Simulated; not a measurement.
# ZnSe (Stilleite): band gap by G0W0 on HSE06, part 2 of 3

Wanted: the gap of ZnSe (Stilleite) with a many-body correction, and the time that it takes.

HSE06, then G0W0 on it, plane waves, PAW. Known limits of the many-body steps: finite bands, screening cutoff and k mesh; no spin-orbit coupling in G0W0; d shells not analysed.

So far. Step 2 (The starting point: HSE06): Over mesh and listed points the gap is 2.434 eV, direct, at k = Γ.

In doubt: masses and optical values from hybrid runs of this build are listed as unsure, which bears on the screening that GW takes from such a start.

## Step 3: G0W0 on the 8×8×8 mesh

G0W0 replaces the xc potential by a self-energy built once from the orbitals of the start. Levels are corrected in the window of bands that the input names, at points of the mesh.

This step: G0W0 on HSE06, plane waves, PAW.

Contents of input.yaml:

```yaml
crystal:
  lattice:
    - [0.0, 2.8338, 2.8338]
    - [2.8338, 0.0, 2.8338]
    - [2.8338, 2.8338, 0.0]
  atoms:
    - { symbol: Zn, position: [0.0, 0.0, 0.0] }
    - { symbol: Se, position: [0.25, 0.25, 0.25] }
kpoints:
  mp_grid: { grid: [8, 8, 8] }
hamiltonian:
  xc: hse06
  pseudopotentials: { kind: paw, source: dft }
scf:
  occupations: { method: fixed }
gw:
  n_empty_bands: 408
  ecut_chi: 250
  qp_bands: [v2, c2]
  qp_kpoints: band_edges
  screening: { model: contour_deformation }
```

The run is started by

```console
> dft run input.yaml --threads 3 --pin off --max-ram 92160MiB --backend cuda --events-out ev --progress --plain --runs-dir out --devices 1 --max-vram 13GiB
```

Numbers of over 12 decimals in the logs are rounded to 6 here.

Log:

```text
GPUs: using 1 of 1 available (devices: 1).
[...]
GPU FFT provider: cuFFT
GPU libraries: cuBLAS 13.8.2, cuFFT 12.4.0, cuSOLVER 12.3.4
Crystal: 2 atoms, lattice volume = 45.513 Å³
Basis set: ecut = 660 eV, 1807 PW (Γ)
Bands: 22, of which v1, the nominal top of the filled ones, is band 18 counted from 1 (17 counted from 0)
Symmetry: 24 space group operations
[...]
k-points: 29 of 512 (time reversal used)
[...]
GPU buffer pool allocated for 46656 grid points (all kernels)
[...]
SCF iter   1: F=—  HF=-12954.708299 eV  |F-HF|=—  |Δ(HF+E_count)|=         —  Δρ=9.91e-2  dr2=3.12e0  ethr=1.00e-1  ⟨swp⟩=6.3  Hψ=1966  notcnv=0
[...]
SCF iter   6: F=-12953.680620 eV  HF=-12953.680651 eV  |F-HF|=3.13e-5  |Δ(HF+E_count)|=   1.68e-5  Δρ=2.16e-4  dr2=2.50e-5  ethr=1.78e-6  ⟨swp⟩=3.0  Hψ=1671  notcnv=0
SCF 1 stopped early in 6 iterations: F = -12953.680620 eV  dr2 = 2.50e-5
[...]
GPU FFT provider: cuFFT
GPU libraries: cuBLAS 13.8.2, cuFFT 12.4.0, cuSOLVER 12.3.4
[...]
GPU buffer pool allocated for 46656 grid points (all kernels)
[...]
Frozen-core exchange: fock
SCF iter   1: F=—  HF=-12955.368946 eV  |F-HF|=—  |Δ(HF+E_count)|=         —  Δρ=2.19e-2  dr2=1.16e-1  ethr=6.95e-7  ⟨swp⟩=6.5  Hψ=3286  notcnv=0
[...]
SCF iter   6: F=-12955.345422 eV  HF=-12955.345422 eV  |F-HF|=4.58e-7  |Δ(HF+E_count)|=   6.99e-6  Δρ=3.84e-5  dr2=6.30e-6  ethr=6.21e-8  ⟨swp⟩=3.0  Hψ=1766  notcnv=0
SCF 2 stopped early in 6 iterations: F = -12955.345422 eV  dr2 = 6.30e-6
[...]
hybrid outer 1: dexx = +1.409e-2 eV, tail = 4.07e-5 eV
GPU FFT provider: cuFFT
GPU libraries: cuBLAS 13.8.2, cuFFT 12.4.0, cuSOLVER 12.3.4
GPU buffer pool allocated for 46656 grid points (all kernels)
[...]
Frozen-core exchange: fock
SCF iter   1: F=—  HF=-12955.345296 eV  |F-HF|=—  |Δ(HF+E_count)|=         —  Δρ=1.61e-4  dr2=5.49e-6  ethr=5.66e-7  ⟨swp⟩=3.1  Hψ=1502  notcnv=0
[...]
SCF iter   4: F=-12955.345295 eV  HF=-12955.345295 eV  |F-HF|=5.50e-8  |Δ(HF+E_count)|=   5.50e-8  Δρ=1.15e-5  dr2=9.39e-8  ethr=4.79e-10  ⟨swp⟩=2.0  Hψ=1421  notcnv=0
SCF 3 converged in 4 iterations: F = -12955.345295 eV  dr2 = 9.39e-8
[...]
NSCF: frozen V_eff on 29 k-points
Exchange-term sweep: 0 of 29 (spin, k) points
Exchange-term sweep: 2 of 29 (spin, k) points
Exchange-term sweep: 3 of 29 (spin, k) points
Exchange-term sweep: 5 of 29 (spin, k) points
Exchange-term sweep: 6 of 29 (spin, k) points
Exchange-term sweep: 8 of 29 (spin, k) points
Exchange-term sweep: 9 of 29 (spin, k) points
Exchange-term sweep: 11 of 29 (spin, k) points
Exchange-term sweep: 12 of 29 (spin, k) points
Exchange-term sweep: 14 of 29 (spin, k) points
Exchange-term sweep: 15 of 29 (spin, k) points
Exchange-term sweep: 16 of 29 (spin, k) points
Exchange-term sweep: 18 of 29 (spin, k) points
Exchange-term sweep: 19 of 29 (spin, k) points
Exchange-term sweep: 21 of 29 (spin, k) points
Exchange-term sweep: 22 of 29 (spin, k) points
Exchange-term sweep: 24 of 29 (spin, k) points
Exchange-term sweep: 25 of 29 (spin, k) points
Exchange-term sweep: 27 of 29 (spin, k) points
Exchange-term sweep: 28 of 29 (spin, k) points
Exchange-term sweep: 29 of 29 (spin, k) points
G₀W₀ screening: q 1/29
[... further progress lines ...]
[...]
Free energy (F): -12955.345295 eV
Frozen-core exchange: fock
[...]
Internal energy: -12955.345295 eV  (E = F + TS)
E sigma→0 (E₀):  -12955.345295 eV
Fermi energy:    7.503250 eV
[...]
--- Band table (eV; the first three rows and the last of 29) ---
  k-point 0: bands = [... 14 lower, -0.4197, 7.5032, 7.5032, 7.5032, 9.9174, 14.4549]
  k-point 1: bands = [... 14 lower, -0.4209, 6.2065, 7.3450, 7.3450, 10.8555, 14.3776]
  k-point 2: bands = [... 14 lower, -0.4201, 4.2738, 7.0037, 7.0037, 11.3838, 15.1135]
  k-point 28: bands = [... 14 lower, -0.0766, 2.5882, 4.5009, 4.7254, 13.9291, 14.3987]
  guard bands above this table: 2 of the run's 22 bands. The solve was not asked for them (output.publish_guard_bands: true or output.eigenvalues: true publishes all)
--- G₀W₀: contour deformation, 7 samples at zero and on the imaginary axis and 3 off it, 512 q-points, 408 empty bands' worth ---
  eigenvalues of the whole cell's RPA ε∞ on this k-mesh (on a slab, of 1 + 4πα/V) = 5.2340, 5.2340, 5.2340; static W/v taken at q = 0 is 0.191059
  bands read: the sum over 426 bands ends inside a degenerate multiplet in 4 slots, whose members it reads at an even weight; the widest, k=1: bands 426 to 427 (counted from 1) at 1/2 each
  gw.qp_kpoints: band_edges: 14 of 29 stored k-points solved, in 1 pass; an edge of the gap read off the rows below is read off those points alone
    valence top: of the k-points left out ik 10 came nearest to being solved in a further pass, in band 18 (counted from 1, as in the quasiparticle table): it holds the edge there only if its correction is more favourable than any solved in that band by at least 0.553 eV; those differ by 0.037 eV
    conduction bottom: of the k-points left out ik 18 came nearest to being solved in a further pass, in band 19 (counted from 1, as in the quasiparticle table): it holds the edge there only if its correction is more favourable than any solved in that band by at least 1.797 eV; those differ by 0.117 eV
    ik  band        ε_KS         Σx   Σc(E_QP)       V_xc       Z   E_QP_lin       E_QP  E_QP is
     0    17      7.5032   -20.8013     1.5527   -18.6847  0.8015     6.9363     6.9393  root
     0    18      7.5032   -20.8013     1.5527   -18.6847  0.8015     6.9363     6.9393  root
     0    19      9.9174    -9.2343    -3.8027   -12.9687  0.8275     9.8492     9.8492  root
     0    20     14.4549    -6.7574    -4.2087   -10.9920  0.8113    14.4808    14.4808  root
     1    17      7.3450   -20.5609     1.5780   -18.4140  0.8007     6.7730     6.7761  root
     1    18      7.3450   -20.5609     1.5780   -18.4140  0.8007     6.7730     6.7761  root
     1    19     10.8555    -9.6800    -3.8066   -13.4291  0.8219    10.7981    10.7980  root
     1    20     14.3776    -7.0795    -4.2095   -11.2778  0.8102    14.3664    14.3664  root
     2    17      7.0037   -20.0911     1.6365   -17.8757  0.7988     6.4214     6.4248  root
     2    18      7.0037   -20.0911     1.6365   -17.8757  0.7988     6.4214     6.4248  root
     2    19     11.3838    -8.6021    -3.9783   -12.5652  0.8216    11.3686    11.3686  root
     2    20     15.1135    -6.9126    -4.3294   -11.2524  0.8045    15.1238    15.1238  root
     3    17      6.7047   -19.7002     1.6853   -17.4283  0.7969     6.1145     6.1181  root
     3    18      6.7047   -19.7002     1.6853   -17.4283  0.7969     6.1145     6.1181  root
     3    19     11.2492    -8.3990    -3.9219   -12.3245  0.8235    11.2528    11.2528  root
     3    20     15.0889    -6.8314    -4.2359   -11.0744  0.8067    15.0960    15.0960  root
     4    17      6.5901   -19.5493     1.7027   -17.2573  0.7962     5.9971     6.0008  root
     4    18      6.5901   -19.5493     1.7027   -17.2573  0.7962     5.9971     6.0008  root
     4    19     11.1558    -8.4402    -3.8902   -12.3388  0.8240    11.1642    11.1642  root
     4    20     15.0001    -6.8051    -4.1825   -10.9954  0.8082    15.0078    15.0078  root
     5    17      7.0595   -20.1651     1.6279   -17.9637  0.7992     6.4828     6.4861  root
     5    18      7.0595   -20.1651     1.6279   -17.9637  0.7992     6.4828     6.4861  root
     5    19     11.2906   -10.1284    -3.8294   -13.8992  0.8186    11.2321    11.2321  root
     5    20     13.6633    -6.5670    -4.0899   -10.6576  0.8170    13.6640    13.6640  root
     8    17      5.8911   -18.9943     1.8176   -16.5959  0.7916     5.3062     5.3103  root
     8    18      6.3455   -19.2518     1.7493   -16.9106  0.7946     5.7496     5.7536  root
     8    19     11.9526    -8.7943    -3.9835   -12.7872  0.8188    11.9621    11.9621  root
     8    20     14.4424    -6.5009    -4.0940   -10.5499  0.8119    14.3974    14.3974  root
    11    17      6.5792   -19.5161     1.7013   -17.2362  0.7964     5.9971     6.0007  root
    11    18      7.2913   -20.4812     1.5855   -18.3223  0.8003     6.7147     6.7179  root
    11    19     11.7208    -9.4856    -4.0360   -13.4901  0.8168    11.6894    11.6894  root
    11    20     14.1600    -7.2509    -4.1319   -11.3552  0.8121    14.1323    14.1323  root
    12    17      6.1843   -19.1189     1.7979   -16.7318  0.7932     5.5911     5.5951  root
    12    18      6.1843   -19.1189     1.7979   -16.7318  0.7932     5.5911     5.5951  root
    12    19     12.4751    -6.2826    -3.8232   -10.0552  0.8250    12.4245    12.4245  root
    12    20     12.6388    -9.2997    -4.1638   -13.4646  0.8110    12.6399    12.6399  root
    14    17      4.9175   -18.3292     2.1001   -15.6523  0.7820     4.3357     4.3406  root
    14    18      5.8238   -18.6433     1.8496   -16.1969  0.7906     5.2227     5.2270  root
    14    19     12.2841    -7.5300    -3.8402   -11.3514  0.8218    12.2653    12.2653  root
    14    20     14.2712    -8.2418    -4.3645   -12.5798  0.8014    14.2447    14.2447  root
[...]
20    17      5.1944   -17.8333     1.9518   -15.2804  0.7851     4.5884     4.5933  root
    20    18      5.1944   -17.8333     1.9518   -15.2804  0.7851     4.5884     4.5933  root
    20    19     11.3487    -6.5385    -3.4988    -9.9595  0.8302    11.2709    11.2709  root
    20    20     12.0007    -8.2421    -3.7799   -12.0566  0.8218    12.0352    12.0352  root
    23    17      4.9581   -18.5317     2.0931   -15.8657  0.7825     4.3803     4.3851  root
    23    18      5.9613   -18.7693     1.8173   -16.3574  0.7919     5.3625     5.3667  root
    23    19     12.9081    -8.9529    -4.1847   -13.1597  0.8116    12.9301    12.9301  root
    23    20     14.0446    -6.3716    -3.9665   -10.2599  0.8157    13.9665    13.9664  root
    28    17      4.5009   -18.8595     2.3874   -15.9039  0.7761     3.9275     3.9327  root
    28    18      4.7254   -16.6698     1.9637   -14.1048  0.7814     4.1185     4.1240  root
    28    19     13.9291    -7.4684    -3.8693   -11.2425  0.8125    13.8341    13.8339  root
    28    20     14.3987    -9.6199    -4.6851   -14.3581  0.7928    14.4519    14.4518  root
```

Elapsed: 3.7 min, on 1 × NVIDIA H100 80GB HBM3 (shared by 6 runs) with 3 threads of AMD EPYC 7R13 (Zen 3), shared host; peak memory 6.1 GiB.

This step gave:

| Property | Result |
| --- | --- |
| bands summed | 426 |
| RPA ε∞ on this mesh (eigenvalues) | 5.234, 5.234, 5.234 |
| plane waves in the screening matrix | 411 |
| q-points in the mesh | 512 |
| G0W0 gap over the corrected points | 2.910 eV |
| k of the valence top | 0, 0, 0 |
| k of the conduction bottom | 0, 0, 0 |
| starting gap on the mesh | 2.414 eV |
| Z at the valence top | 0.8015 |
| Z at the conduction bottom | 0.8275 |
| least direct G0W0 gap over the corrected points | 2.910 eV |

Over 14 of 29 irreducible mesh points the G0W0 gap is 2.910 eV, direct, at k = Γ. The HSE06 gap of this run on the mesh is 2.414 eV. The two states that bound the G0W0 gap lie that far apart at the start, so the correction of the gap is 2.910 − 2.414 = +0.496 eV. The start of this run differs from the step before in mesh (4×4×4 and 8×8×8), files (soft_1 PAW and hard PAW) and plane-wave cutoff (420 eV and 660 eV).

Labels follow the order of the start: v1 is the top filled band, c1 the lowest empty one; levels that stay degenerate share a row, the window can cut a multiplet, doubted levels are not marked in this list, bands outside the window were not corrected, and the list may be a part of the corrected levels. The levels before and after the correction (eV, zero at the valence-band top of each column):

|  | conduction bottom | valence top |
| --- | --- | --- |
| HSE06 | 2.41 | 0.00 |
| G0W0 | 2.91 | 0.00 |

|  | level | occupation | energy (eV) |
| --- | --- | --- | --- |
| HSE06 | Γ v2-v1 | 2 | 0.000 |
| HSE06 | Γ c1 | 0 | 2.414 |
| HSE06 | Γ c2 | 0 | 6.952 |
| G0W0 | Γ v2-v1 | 2 | 0.000 |
| G0W0 | Γ c1 | 0 | 2.910 |
| G0W0 | Γ c2 | 0 | 7.541 |

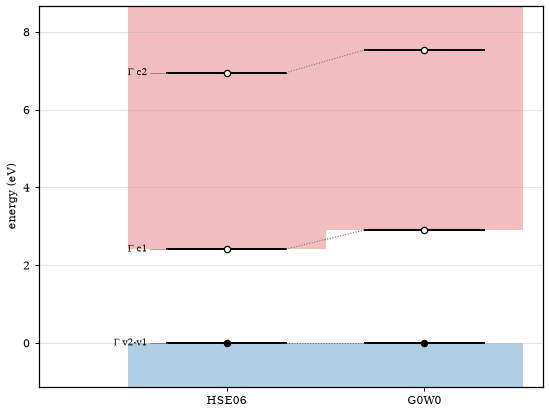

Levels before and after the correction. Shaded: valence and conduction bands. Filled marks are occupied levels, open marks empty ones.

The parts of the quasiparticle energy for the two states that bound the G0W0 gap, in eV on the run's own scale (QP = start + Σx + Σc − Vxc, with Σc at the quasiparticle energy):

| edge | k | band | start | Σx | Σc | Vxc | Z | QP |
| --- | --- | --- | --- | --- | --- | --- | --- | --- |
| valence top | Γ | 17 | 7.503 | −20.801 | 1.553 | −18.685 | 0.801 | 6.939 |
| conduction bottom | Γ | 19 | 9.917 | −9.234 | −3.803 | −12.969 | 0.828 | 9.849 |

For a hybrid start, Vxc holds its share of exact exchange.

[end of part 2 of 3]

[Paths, hosts, dates, memory and timing lines, banners, echoed tables and standing remarks are left out of the program output.]

[Logs are printed without paths, hosts, clocks, repeated set-up lines and the standing remarks that a program may print on its own settings, such as how far it seeks lower states.]

[Runs of the session that timed out or met a known fault of the program may be left out.]

[Cells called generated may have been cut or substituted from an entry of the Crystallography Open Database or the Materials Project.]

[Hosts, paths, dates, database ids (printed as entryN), source tags and the programs' standing remarks are cut or masked in the printed files.]

[Where an RPA ε∞ is given, it is that of the G0W0 mesh and is not shown converged in it. Names of k-points follow the symmetry that the program found, which can be lower than the space group named. Band edges on a path are those of the sampled points; other points can move an edge, and change direct to indirect where valleys lie close.]

[Hybrid gaps are those of their k-mesh and are not shown converged in it.]
